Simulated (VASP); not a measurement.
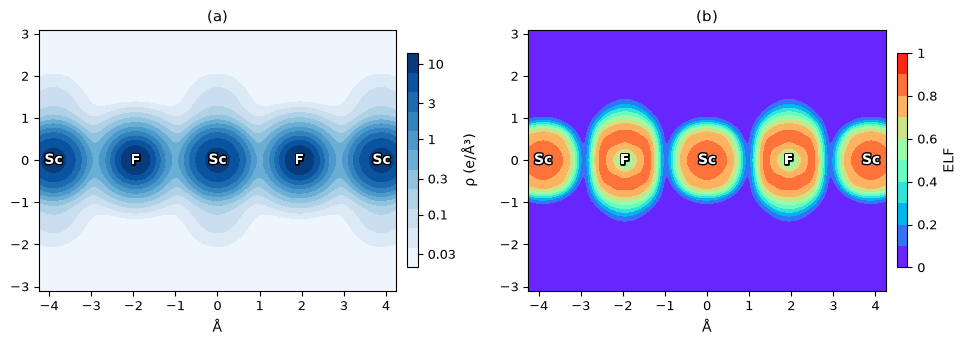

Figure 1: ScF3. (a) valence pseudo-density; (b) ELF on the (011̄) plane of the conventional cell.

Space group Pm-3m; changed on purpose from its base cell (volume × 0.88, shape and atoms relaxed); computed pressure about 16 GPa in this cell.

Level of theory: Kohn-Sham DFT of a periodic cell, PBE, VASP PAW PBE potentials, recommended (VASP 6.6.1).

Core electrons are frozen (PAW), and the valence fields are smoothed inside the atomic spheres.

What does the map show?

The plane passes through Sc and F nuclei. Sc–F (1.95 Å): the density is about 0.64 e/Å³ at the midpoint; the ELF peaks at about 0.80 in the valence shell of F, 0.6 Å from its nucleus, and drops to about 0.15 between the two atoms; no localised pair shows between them. The density dies away to nearly zero in the voids. The features right at Sc lie inside the PAW spheres, where the map follows smoothed inner orbitals and isn't to be read closely.

Run time: the PBE single point behind this (4 atoms in its input) took 76 s of wall time on one MPI rank of Intel Xeon Platinum 8375C (Ice Lake). Launch command: `mpirun -np 1 vasp_std > vasp.out`. The host was shared with other jobs, which can slow a run.
